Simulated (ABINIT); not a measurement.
# Structure of ZrN

ZrN, cubic, space group Fm3̄m (No. 225), with a = 4.528 Å. This is the relaxed structure, by LDA in ABINIT.

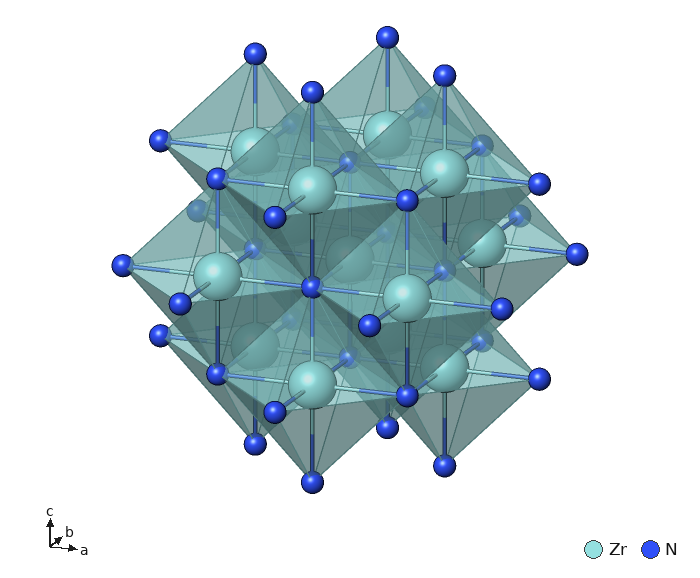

The Zr atoms sit inside the shaded polyhedra. The frame is the conventional cell. Atoms beyond the cell are drawn where they complete the neighbours of those inside.

Each Zr has six N neighbours, 2.26 Å away, at the corners of a regular octahedron. The ZrN₆ octahedra share edges and corners with one another. Each N is bound to six Zr. The bonds link all atoms into one three-dimensional net.

The conventional cell holds 4 formula units in 92.8 Å³, which makes a density of 7.53 g/cm³.

The run (ABINIT, relax cell and atoms, LDA, ZrN, 2 atoms, k-mesh 8×8×8, cutoff 1142.9 eV) took 32 s on 4 MPI ranks of Arm Neoverse V2, shared host.
